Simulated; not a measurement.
**Band-structure calculation, with input and output: BaLiF3**

BaLiF3 (Pm-3m, 5 atoms in the cell), computed with DFT LDA, scalar-relativistic, plane waves, PAW, no spin polarisation.

The structure derives from a Materials Project entry. Figures and captions count atoms from 1; the log counts them from 0 in places.

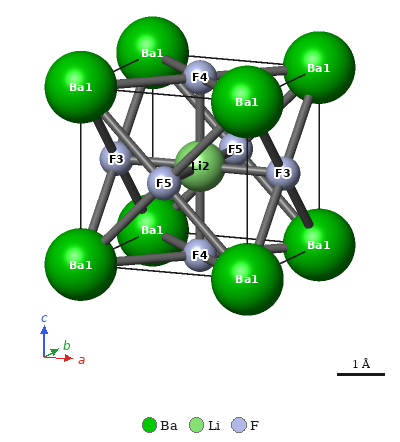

The input geometry (ball-and-stick view of the cell of the calculation, seen slightly off an axis; atoms are numbered from 1 in the order of the input).

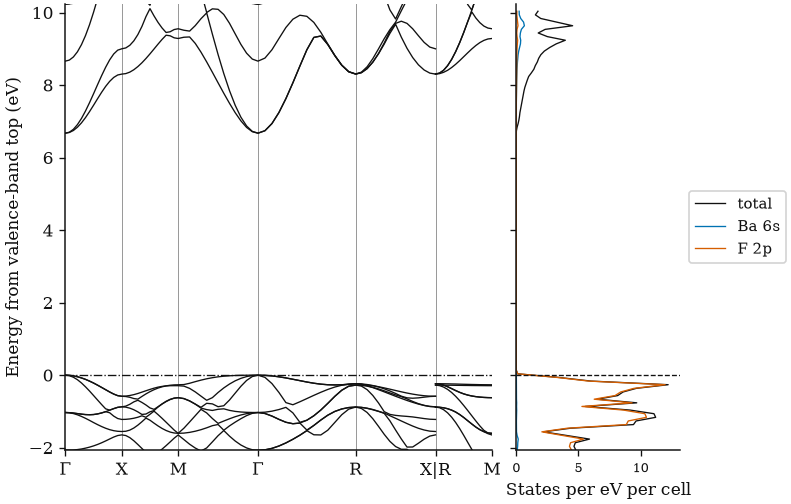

Band structure along Γ–X–M–Γ–R–X|R–M and density of states (projected on Löwdin-orthogonalised atomic shells), with energies from the valence-band top. There is a gap of 6.67 eV on this path, direct, at Γ.

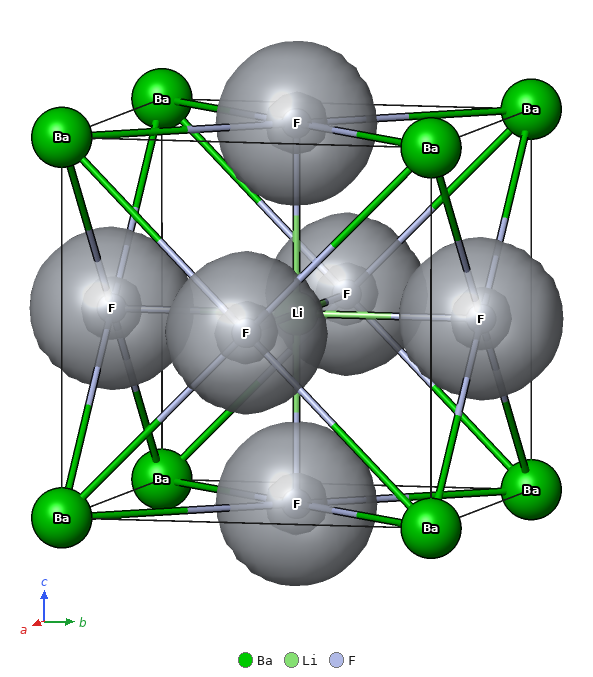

Isosurface of the electron localisation function at 0.7 (grey), seen slightly off an axis. Only the valence region is drawn (cores and ρ < 0.01 e/Å³ removed). Sticks mark near contacts. The outline is the cell set on symmetry axes. Profiles from the grid: Li–F (1.94 Å): the ELF is about 0.40 at the midpoint. Core electrons are frozen (PAW), so the fields are smoothed inside the atomic spheres.

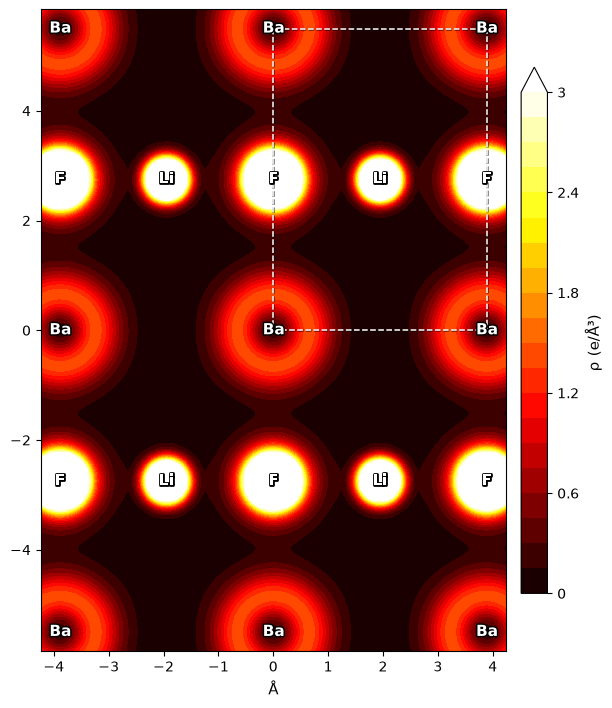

Valence electron density on the (011) plane of the conventional cell. The section cuts through Ba, Li and F sites. Li–F (1.94 Å): the density is about 0.32 e/Å³ at the midpoint. Ba–F (2.75 Å): ρ is about 0.21 e/Å³ halfway, with its minimum of 0.18 e/Å³ about 1.5 Å from Ba. Away from the nuclei the density in this plane falls to 0.04 e/Å³ at its lowest.

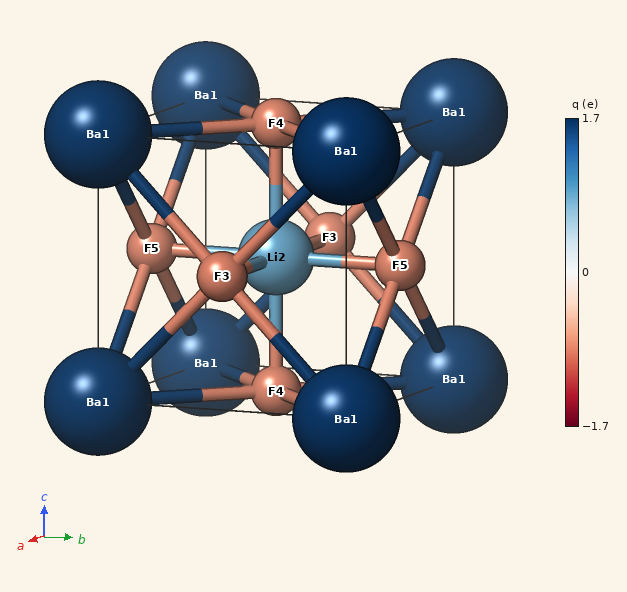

Bader charges, as the colour of each atom (ball-and-stick view of the cell of the calculation, seen at an oblique angle; atoms are numbered from 1 in the order of the input). By element: Ba +1.66, Li +0.89 and F −0.85 e.

The input that produced these results follows, with the program's output.

### Input
```yaml
crystal:
  lattice:
    - [3.8879961879, 0.0, 0.0]
    - [0.0, 3.8879961879, 0.0]
    - [0.0, 0.0, 3.8879961879]
  atoms:
    - { symbol: Ba, position: [0.0, 0.0, 0.0] }
    - { symbol: Li, position: [0.5, 0.5, 0.5] }
    - { symbol: F, position: [0.0, 0.5, 0.5] }
    - { symbol: F, position: [0.5, 0.5, 0.0] }
    - { symbol: F, position: [0.5, 0.0, 0.5] }
basis:
  ecutwfc: 420
kpoints:
  mp_grid: { grid: [6, 6, 6] }
  band_path:
    path:
      - [[0.0, 0.0, 0.0], [0.0, 0.5, 0.0], [0.5, 0.5, 0.0], [0.0, 0.0, 0.0], [0.5, 0.5, 0.5], [0.0, 0.5, 0.0]]
      - [[0.5, 0.5, 0.5], [0.5, 0.5, 0.0]]
    npoints: 14
hamiltonian:
  xc: lda
scf:
  occupations: { method: gaussian, width: 0.02 }
  n_extra_bands: 12
output:
  forces: true
  stress: true
  eigenvalues: true
  populations: true
  dos: { projected: true, de: 0.02, nscf_kmesh: { grid: [9, 9, 9] } }
  bader: true
  write_density: true
  write_potential: true
  elf: true
  volumetric_format: npy
```

Launched with:
```bash
dft run input.yaml --threads 2 --pin off --max-ram 5120MiB --backend cpu --events-out ev --progress --plain --runs-dir out
```

### The program's output
```
scf.n_extra_bands = 12 over 17 filled bands (N_el = 34.0): the run solves 29 bands
Engine: dft, x86_64-unknown-linux-gnu
Pseudopotentials: kind: paw
Pseudopotential: Ba, paw, valence charge 10, recommended cutoff 420 eV (normal), Ba.paw
Pseudopotential: Li, paw, valence charge 3, recommended cutoff 420 eV (normal), Li.paw
Pseudopotential: F, paw, valence charge 7, recommended cutoff 420 eV (normal), F.paw
Functional definition: SPW92
  exchange = slater_x
  correlation = pw_c
Crystal: 5 atoms, lattice volume = 58.773 Å³
Basis set: ecut = 420 eV, 1189 PW (Γ)
Bands: 29, of which v1, the nominal top of the filled ones, is band 17 counted from 1 (16 counted from 0)
Symmetry: 48 space group operations
Space group: Pm-3m (ITA 221), of the structure as read, at distance tolerance 3.9e-5 Å
k-points: 20 of 216
Non-local potential: Ba, projectors of the file, l = 0: 3, l = 1: 2, l = 2: 2, l = 3: 2
Non-local potential: Li, projectors of the file, l = 0: 3, l = 1: 2, l = 2: 1
Non-local potential: F, projectors of the file, l = 0: 2, l = 1: 2, l = 2: 1
PAW form: soft (Blöchl's): semilocal exchange-correlation on the pseudo side does not see the compensation charge
PAW frozen core: Ba, regenerated for the run's functional, and the local potential with it (the file was generated under x = pbe(κ = 0.804, μ = 0.2195149727645171), c = pbe(β = 0.06672455060314922))
PAW frozen core: F, regenerated for the run's functional, and the local potential with it (the file was generated under x = pbe(κ = 0.804, μ = 0.2195149727645171), c = pbe(β = 0.06672455060314922))
PAW one-centre angular grid: Ba, 194 points (default); XC on 64 Gauss nodes
PAW one-centre angular grid: Li, 110 points (default); XC on 64 Gauss nodes
PAW one-centre angular grid: F, 110 points (default); XC on 64 Gauss nodes
Initial density: superposition of atomic densities (neutral atoms: chi_scale 0, normalization atom), corrected by the library's trained network
Initial wavefunctions: pseudopotential atomic-orbital guess
Functional: x = slater, c = lda
SCF iter   1: F=—  HF=-8372.230772 eV  |F-HF|=—  |Δ(HF+E_count)|=         —  Δρ=1.99e-2  dr2=1.60e-1  ethr=1.77e-3  ⟨swp⟩=7.6  Hψ=3418  notcnv=0  defer=11
preconditioner: auto → Resta (q_TF=auto, 2.490 Å⁻¹)  ε∞=3.2  [insulator: Δε(μ)=6.358 eV  Ē_g=18.608 eV  σ=0.020 eV  W_gap=1.00  n_scr=18 (ndim 8)  ℏωp=27.4 eV  f_vac=0.000  D(μ)=0.00/eV (n_scr^D=0)  ε∞_Penn≈3.2]
SCF iter   2: F=—  HF=-8372.179681 eV  |F-HF|=—  |Δ(HF+E_count)|=   5.11e-2  Δρ=5.03e-3  dr2=4.07e-3  ethr=4.72e-4  ⟨swp⟩=2.2  Hψ=1060  notcnv=0  defer=129
SCF iter   3: F=—  HF=-8372.177902 eV  |F-HF|=—  |Δ(HF+E_count)|=   1.78e-3  Δρ=2.07e-3  dr2=1.25e-3  ethr=1.20e-5  ⟨swp⟩=2.0  Hψ=890  notcnv=0  defer=130
SCF iter   4: F=—  HF=-8372.177555 eV  |F-HF|=—  |Δ(HF+E_count)|=   3.47e-4  Δρ=8.98e-4  dr2=2.30e-4  ethr=3.69e-6  ⟨swp⟩=1.0  Hψ=450  notcnv=0  defer=130
SCF iter   5: F=—  HF=-8372.177457 eV  |F-HF|=—  |Δ(HF+E_count)|=   9.79e-5  Δρ=1.94e-4  dr2=1.11e-5  ethr=6.75e-7  ⟨swp⟩=2.0  Hψ=470  notcnv=0  defer=130
SCF iter   6: F=—  HF=-8372.177453 eV  |F-HF|=—  |Δ(HF+E_count)|=   3.71e-6  Δρ=2.11e-5  dr2=1.50e-7  ethr=3.27e-8  ⟨swp⟩=2.0  Hψ=470  notcnv=0  defer=130
SCF iter   7: F=-8372.177453 eV  HF=-8372.177453 eV  |F-HF|=7.69e-10  |Δ(HF+E_count)|=   6.91e-8  Δρ=1.84e-6  dr2=8.89e-10  ethr=2.94e-10  ⟨swp⟩=12.8  Hψ=4010  notcnv=0
SCF 1 converged in 7 iterations: F = -8372.177453 eV  dr2 = 8.89e-10
  greatest PAW one-centre occupation: 1.000 electrons in one spin orbital (limit 2), on the Li atom at site 1 (counted from 0), in its partial waves of l = 0
NSCF: frozen V_eff on 86 k-points
NSCF: frozen V_eff on 35 k-points
SCF converged after 7 iterations
Free energy (F): -8372.177453 eV
Harris-Foulkes:  -8372.177453 eV  (|F-HF|=7.69e-10)
Internal energy: -8372.177453 eV  (E = F + TS)
E sigma→0 (E₀):  -8372.177453 eV
Fermi energy:    8.736756 eV
--- Per-component energies (eV) ---
  E_band       = -128.000312
  E_kinetic    = 812.755507
  E_local      = -1831.424875  (includes V_loc(G=0)·N_el)
  E_nonlocal   = 254.561699
  E_hartree    = 672.992491
  E_xc         = -415.909787
  E_vxc        = -458.338016  (∫ρ·V_xc dr)
  E_paw        = -5639.033161  (= ΣΔE_a)
  E_vpaw       = -251.544791  (= ΣTr[D̂ρ^β])
  E_aug_tail   = 0.006055  (compensation charges beyond the density's cutoff)
  E_ewald      = -2226.747651
  E_core_change = 0.622271  (= ΣΔE_core)
  E_smearing   = -0.000000  (= −TS)
  E_closure    = -0.000000  (closes the sum)
  Σ components = -8372.177453   (vs F -8372.177453, Δ=0.00e0)
--- Forces (eV/Å), atoms counted from 1 ---
  atom   1  Ba     0.00000000    -0.00000000    -0.00000000
  atom   2  Li     0.00000000     0.00000000     0.00000000
  atom   3  F      0.00000000     0.00000000    -0.00000000
  atom   4  F      0.00000000    -0.00000000    -0.00000000
  atom   5  F      0.00000000    -0.00000000    -0.00000000
  max |Σ_I F_I| component: 6.77e-29 eV/Å
--- Stress (GPa, compression-positive) ---
       -0.024897       0.000000       0.000000
        0.000000      -0.024897       0.000000
        0.000000       0.000000      -0.024897
  P = ⅓ Tr σ = -0.0249 GPa (-0.249 kbar)
--- Band table (eV; the first three rows and the last of 20) ---
  k-point 0: bands = ["-34.0711", "-17.8478", "-13.9401", "-13.5895", "-13.5895", "-2.7832", "-2.7832", "-2.7832", "3.3264", "3.3264", "3.3264", "4.3693", "4.3693", "4.3693", "5.3998", "5.3998", "5.3998", "12.0737", "12.0737", "14.0606", "15.6351", "15.6351", "15.6351", "18.2817", "18.3754", "18.3754", "18.3754", "18.4585", "18.4585"]
  k-point 1: bands = ["-34.0705", "-17.7905", "-13.9930", "-13.6511", "-13.5851", "-2.7396", "-2.7133", "-2.7133", "3.2534", "3.2534", "3.3783", "4.2280", "4.3160", "4.3160", "5.1156", "5.2978", "5.2978", "12.4522", "12.6135", "14.6761", "15.7421", "15.9203", "15.9203", "18.1908", "18.2175", "18.3569", "18.3770", "18.3770", "18.4553"]
  k-point 2: bands = ["-34.0692", "-17.6673", "-14.1453", "-13.7345", "-13.5764", "-2.6558", "-2.5635", "-2.5635", "3.0087", "3.0087", "3.5503", "3.9660", "4.3686", "4.3686", "4.5494", "5.0408", "5.0408", "13.2569", "13.7392", "15.9943", "16.3083", "16.4696", "16.4696", "17.8854", "17.9676", "18.0935", "18.3585", "18.3585", "18.4692"]
  k-point 19: bands = ["-34.0636", "-17.3372", "-13.9051", "-13.9051", "-13.9051", "-3.5701", "-3.5701", "-3.5701", "2.4339", "4.5196", "4.5196", "4.5196", "5.1250", "5.1250", "5.1639", "5.1639", "5.1639", "13.7043", "13.7043", "13.7043", "17.7123", "17.7123", "17.7123", "18.0193", "18.0903", "18.0903", "18.6613", "18.6613", "18.6613"]
--- Löwdin populations: 5 sites ---
  site symbol       q [e]
     0     Ba      8.1519
     1     Li      2.3141
     2      F      7.7405
     3      F      7.7405
     4      F      7.7405
  spilling = 0.009194 (of n_electrons = 34.000000)
--- Bader charges: 5 sites ---
  site symbol  charge [e]  shift [e]
     0     Ba      1.6553     0.0000
     1     Li      0.8869     0.0014
     2      F     -0.8474     0.0005
     3      F     -0.8474     0.0005
     4      F     -0.8474     0.0005
  estimated error of the sums over rays = 1.2e-4 e
```

### File bader_charges.tsv
```
# site	symbol	x_ang	y_ang	z_ang	partial_charge_e	electrons	volume_ang3	relative_density_drop	shared_charge_e	partial_wave_shift_e
# quadrature_error_electrons = 1.2e-4
0	Ba	0.0000	0.0000	0.0000	1.65535	54.34465	20.35	-	1.65535	0.00000
1	Li	1.9440	1.9440	1.9440	0.88687	2.11313	2.64	-	0.88687	0.00136
2	F	0.0000	1.9440	1.9440	-0.84741	9.84741	11.93	-	-0.84741	0.00045
3	F	1.9440	1.9440	0.0000	-0.84741	9.84741	11.93	-	-0.84741	0.00045
4	F	1.9440	0.0000	1.9440	-0.84741	9.84741	11.93	-	-0.84741	0.00045
```

### File populations.tsv
```
# site	symbol	l	j	q
# orbitals = lowdin
# n_electrons = 34.000000
# spilling = 0.009194
0	Ba	0_5S	-	1.887799
0	Ba	0_6S	-	0.324269
0	Ba	1_5P	-	5.939838
1	Li	0_1S	-	1.963364
1	Li	0_2S	-	0.350722
2	F	0_2S	-	1.916295
2	F	1_2P	-	5.824171
3	F	0_2S	-	1.916295
3	F	1_2P	-	5.824171
4	F	0_2S	-	1.916295
4	F	1_2P	-	5.824171
```

### Summary

| quantity | value |
| --- | --- |
| outcome | converged |
| space group (tolerance 0.01 Å) | Pm-3m (221) |
| electrons treated | 34 |
| free energy | −8372.1775 eV |
| Fermi energy | 8.737 eV |
| gap on the k-point mesh | 6.67 eV |
| gap on the band path | 6.67 eV |
| pressure | −0.02 GPa |
| largest force (length of the vector) | under 0.001 eV/Å |
| hardware | 2 threads of Intel Xeon @ 2.50GHz (Skylake/Cascade Lake), 189 GiB of memory available, shared host |
| wall time | 31 s (CPU time 58 s) |
| peak memory | 0.38 GiB |
